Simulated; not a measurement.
# Single-point calculation, with input and output: Cu3Sn

System: Cu3Sn (Fm-3m, 4 atoms in the cell).
Method: DFT LDA, scalar-relativistic, plane waves, PAW, no spin polarisation.

The structure derives from a Materials Project entry.

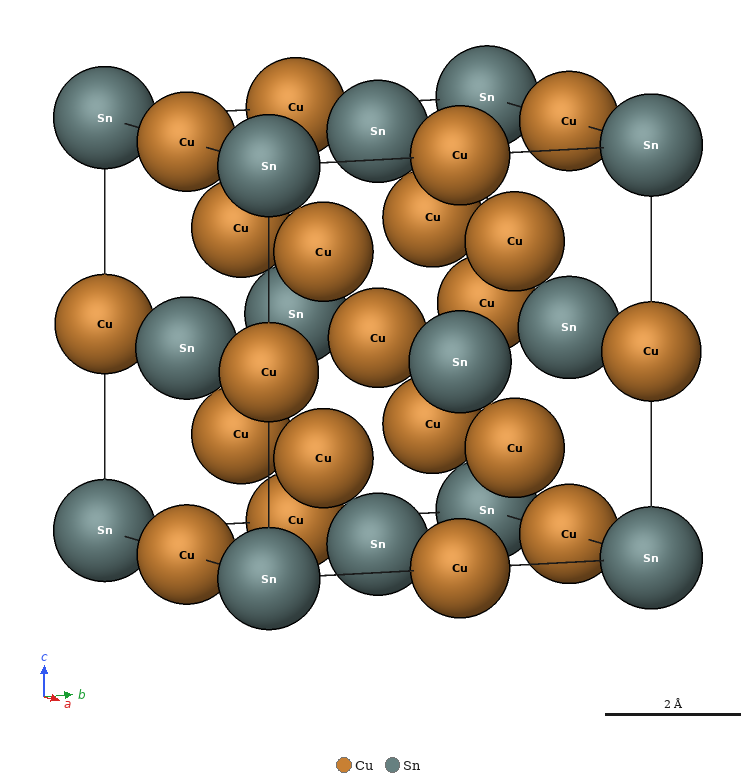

*The structure (spheres-only view of the cell 4 times as large as that of the calculation, set on its symmetry axes, seen slightly off an axis).*

## Input file
```yaml
crystal:
  lattice:
    - [0.0, 3.083025, 3.083025]
    - [3.083025, 0.0, 3.083025]
    - [3.083025, 3.083025, 0.0]
  atoms:
    - { symbol: Cu, position: [0.5, 0.5, 0.5] }
    - { symbol: Cu, position: [0.75, 0.75, 0.75] }
    - { symbol: Cu, position: [0.25, 0.25, 0.25] }
    - { symbol: Sn, position: [0.0, 0.0, 0.0] }
basis:
  ecutwfc: 420
kpoints:
  mp_grid: { grid: [6, 6, 6] }
hamiltonian:
  xc: lda
scf:
  occupations: { method: gaussian, width: 0.1 }
output:
  forces: true
  stress: true
  eigenvalues: true
```

Hardware: 1 thread of Arm Neoverse V1, 24 GiB of memory available, shared host.

Launched with:
```bash
dft run input.yaml --threads 1 --pin off --max-ram 3072MiB --backend cpu --events-out ev --progress --plain --runs-dir out
```

## The program's output
```
Engine: dft, aarch64-unknown-linux-gnu
Pseudopotentials: kind: paw
Pseudopotential: Cu, paw, valence charge 19, recommended cutoff 420 eV (normal), Cu.paw
Pseudopotential: Sn, paw, valence charge 14, recommended cutoff 420 eV (normal), Sn.paw
Functional definition: SPW92
  exchange = slater_x
  correlation = pw_c
Crystal: 4 atoms, lattice volume = 58.609 Å³
Basis set: ecut = 420 eV, 1139 PW (Γ)
Bands: 43, of which v1, the nominal top of the filled ones, is band 36 counted from 1 (35 counted from 0)
Symmetry: 48 space group operations
Space group: Fm-3m (ITA 225), of the structure as read, at distance tolerance 3.9e-5 Å
k-points: 16 of 216
Non-local potential: Cu, projectors of the file, l = 0: 3, l = 1: 2, l = 2: 3, l = 3: 1
Non-local potential: Sn, projectors of the file, l = 0: 2, l = 1: 2, l = 2: 2, l = 3: 2
PAW form: soft (Blöchl's): semilocal exchange-correlation on the pseudo side does not see the compensation charge
PAW frozen core: Cu, regenerated for the run's functional, and the local potential with it (the file was generated under x = pbe(κ = 0.804, μ = 0.2195149727645171), c = pbe(β = 0.06672455060314922))
PAW frozen core: Sn, regenerated for the run's functional, and the local potential with it (the file was generated under x = pbe(κ = 0.804, μ = 0.2195149727645171), c = pbe(β = 0.06672455060314922))
PAW one-centre angular grid: Cu, 590 points (default); XC on 64 Gauss nodes
PAW one-centre angular grid: Sn, 590 points (default); XC on 64 Gauss nodes
Initial density: superposition of atomic densities (neutral atoms: chi_scale 0, normalization atom), corrected by the library's trained network
Initial wavefunctions: pseudopotential atomic-orbital guess
Functional: x = slater, c = lda
SCF iter   1: F=—  HF=-25546.260611 eV  |F-HF|=—  |Δ(HF+E_count)|=         —  Δρ=1.78e-2  dr2=8.28e-2  ethr=1.77e-3  ⟨swp⟩=6.3  Hψ=2540  notcnv=0  defer=2
preconditioner: auto → none  [insulator: Δε(μ)=0.263 eV  Ē_g=12.772 eV  σ=0.100 eV  W_gap=0.75  n_scr=14 (ndim 8)  ℏωp=33.3 eV  f_vac=0.000  D(μ)=2.00/eV (n_scr^D=14)  ε∞_Penn≈7.8]
SCF iter   2: F=—  HF=-25546.240362 eV  |F-HF|=—  |Δ(HF+E_count)|=   2.02e-2  Δρ=2.87e-3  dr2=3.52e-3  ethr=1.17e-4  ⟨swp⟩=2.7  Hψ=1374  notcnv=0  defer=35
SCF iter   3: F=—  HF=-25546.239157 eV  |F-HF|=—  |Δ(HF+E_count)|=   1.21e-3  Δρ=1.82e-3  dr2=7.53e-4  ethr=4.96e-6  ⟨swp⟩=2.0  Hψ=936  notcnv=0  defer=19
automatic band count: iteration 3 solves 42 bands in place of 43: the levels show a gap, and the empty bands left out lie too high to hold charge; the band table lists the bands solved (type scf.n_extra_bands for more)
SCF iter   4: F=—  HF=-25546.239117 eV  |F-HF|=—  |Δ(HF+E_count)|=   3.92e-5  Δρ=3.32e-4  dr2=2.75e-5  ethr=1.06e-6  ⟨swp⟩=1.0  Hψ=652  notcnv=0  defer=19
SCF iter   5: F=—  HF=-25546.239119 eV  |F-HF|=—  |Δ(HF+E_count)|=   1.34e-6  Δρ=6.64e-5  dr2=1.46e-6  ethr=3.87e-8  ⟨swp⟩=2.0  Hψ=1022  notcnv=0  defer=19
SCF iter   6: F=-25546.239118 eV  HF=-25546.239119 eV  |F-HF|=3.48e-8  |Δ(HF+E_count)|=   3.12e-7  Δρ=9.94e-6  dr2=2.60e-8  ethr=1.41e-10  ⟨swp⟩=7.8  Hψ=3297  notcnv=0
SCF 1 converged in 6 iterations: F = -25546.239118 eV  dr2 = 2.60e-8
  greatest PAW one-centre occupation: 1.000 electrons in one spin orbital (limit 2), on the Cu atom at site 0 (counted from 0), in its partial waves of l = 0
```

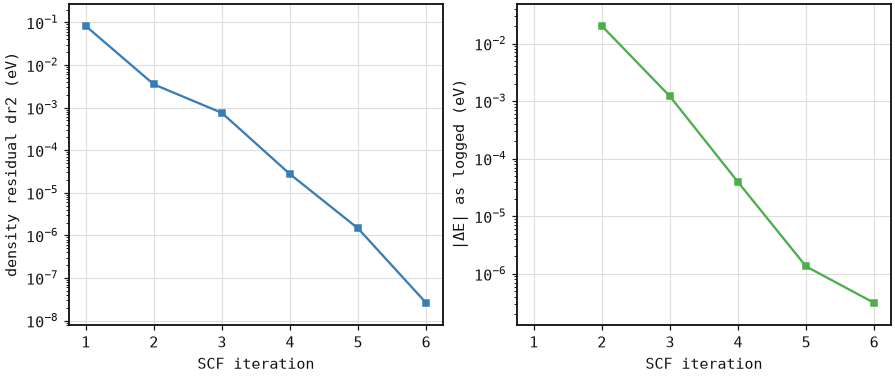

*Convergence of the self-consistent field: density residual dr2 and size of the energy change against the SCF iteration.*

The residual falls at every step.

```
SCF converged after 6 iterations
Free energy (F): -25546.239118 eV
Harris-Foulkes:  -25546.239119 eV  (|F-HF|=3.48e-8)
Internal energy: -25546.229006 eV  (E = F + TS)
E sigma→0 (E₀):  -25546.234062 eV
Entropy (-TS):   -0.010113 eV (-2.528 meV/atom)
Fermi energy:    15.186214 eV
--- Per-component energies (eV) ---
  E_band       = -1195.258351
  E_kinetic    = 1090.691044
  E_local      = -13889.492564  (includes V_loc(G=0)·N_el)
  E_nonlocal   = 1166.838652
  E_hartree    = 6307.951158
  E_xc         = -644.234753
  E_vxc        = -442.858227  (∫ρ·V_xc dr)
  E_paw        = -8788.495341  (= ΣΔE_a)
  E_vpaw       = -1736.336206  (= ΣTr[D̂ρ^β])
  E_aug_tail   = 0.000571  (compensation charges beyond the density's cutoff)
  E_ewald      = -10791.261650
  E_core_change = 1.773878  (= ΣΔE_core)
  E_smearing   = -0.010113  (= −TS)
  E_closure    = 0.000000  (closes the sum)
  Σ components = -25546.239118   (vs F -25546.239118, Δ=0.00e0)
--- Forces (eV/Å), atoms counted from 1 ---
  atom   1  Cu     0.00000000    -0.00000000     0.00000000
  atom   2  Cu     0.00000000     0.00000000     0.00000000
  atom   3  Cu     0.00000000    -0.00000000     0.00000000
  atom   4  Sn    -0.00000000     0.00000000    -0.00000000
  max |Σ_I F_I| component: 1.85e-17 eV/Å
--- Stress (GPa, compression-positive) ---
      -10.409211       0.000000      -0.000000
        0.000000     -10.409211      -0.000000
       -0.000000       0.000000     -10.409211
  P = ⅓ Tr σ = -10.4092 GPa (-104.092 kbar)
--- Band table (eV; the first three rows and the last of 16) ---
  k-point 0: bands = ["-96.9722", "-96.9714", "-96.5466", "-54.7972", "-54.7972", "-54.7972", "-54.7930", "-54.7930", "-54.7930", "-54.3731", "-54.3731", "-54.3731", "-6.2036", "-6.2036", "-6.2036", "-6.1553", "-6.1553", "4.0626", "10.7793", "10.7793", "10.7793", "11.0948", "11.0948", "11.7695", "11.7695", "11.7695", "12.5437", "12.5437", "12.5437", "12.5784", "12.5784", "12.7992", "12.7992", "16.5594", "17.5748", "17.5748", "17.5748", "18.7727", "18.7728", "18.7728", "19.2035", "20.4344"]
  k-point 1: bands = ["-96.9721", "-96.9715", "-96.5466", "-54.7971", "-54.7970", "-54.7970", "-54.7933", "-54.7933", "-54.7931", "-54.3731", "-54.3730", "-54.3730", "-6.2036", "-6.2014", "-6.2014", "-6.1547", "-6.1547", "4.3867", "10.4629", "10.7674", "10.7674", "11.2213", "11.2213", "11.7359", "11.7359", "11.7548", "12.2390", "12.3565", "12.3565", "12.6796", "12.6796", "12.7806", "12.7806", "14.9758", "17.0144", "17.0337", "17.0337", "19.0321", "19.0321", "19.2168", "19.7741", "20.6269"]
  k-point 2: bands = ["-96.9720", "-96.9716", "-96.5466", "-54.7964", "-54.7963", "-54.7963", "-54.7941", "-54.7941", "-54.7938", "-54.3732", "-54.3730", "-54.3730", "-6.2038", "-6.1976", "-6.1976", "-6.1529", "-6.1529", "5.2974", "9.2824", "10.8058", "10.8058", "11.4191", "11.4191", "11.4754", "11.6884", "11.6884", "12.0219", "12.1160", "12.1160", "12.6802", "12.6802", "12.7856", "12.7856", "13.4778", "16.6507", "16.6507", "16.6544", "18.1671", "18.1671", "18.9540", "21.6786", "22.5842"]
  k-point 15: bands = ["-96.9719", "-96.9717", "-96.5466", "-54.7986", "-54.7979", "-54.7968", "-54.7937", "-54.7921", "-54.7919", "-54.3733", "-54.3730", "-54.3728", "-6.2080", "-6.1933", "-6.1859", "-6.1606", "-6.1472", "6.8929", "9.0977", "10.1343", "10.3965", "11.3769", "11.4930", "11.6021", "11.7232", "11.7419", "11.8536", "12.1608", "12.1734", "12.6359", "12.6981", "12.7737", "12.8281", "12.9260", "12.9331", "12.9379", "17.4554", "18.1581", "21.1130", "21.7115", "25.0183", "25.8881"]
```

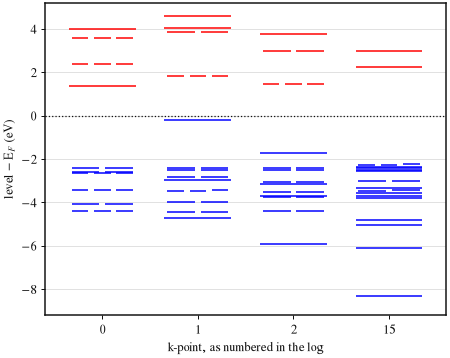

*Kohn–Sham levels near the Fermi level (dotted) at the few k-points that the log prints; levels within 0.02 eV of each other stand side by side.*

The system is metallic on the full mesh.

## Key numbers

| quantity | value |
| --- | --- |
| outcome | converged |
| space group (tolerance 0.01 Å) | Fm-3m (225) |
| electrons treated | 71 |
| free energy | −25546.2391 eV |
| Fermi energy | 15.186 eV |
| gap on the k-point mesh | none (metallic) |
| pressure | −10.41 GPa |
| largest force (length of the vector) | under 0.001 eV/Å |
| wall time | 2.1 s |
| peak memory | 0.33 GiB |

## Notes

The cell is under a tension of 10.4 GPa at this level, so it is not at its equilibrium volume.
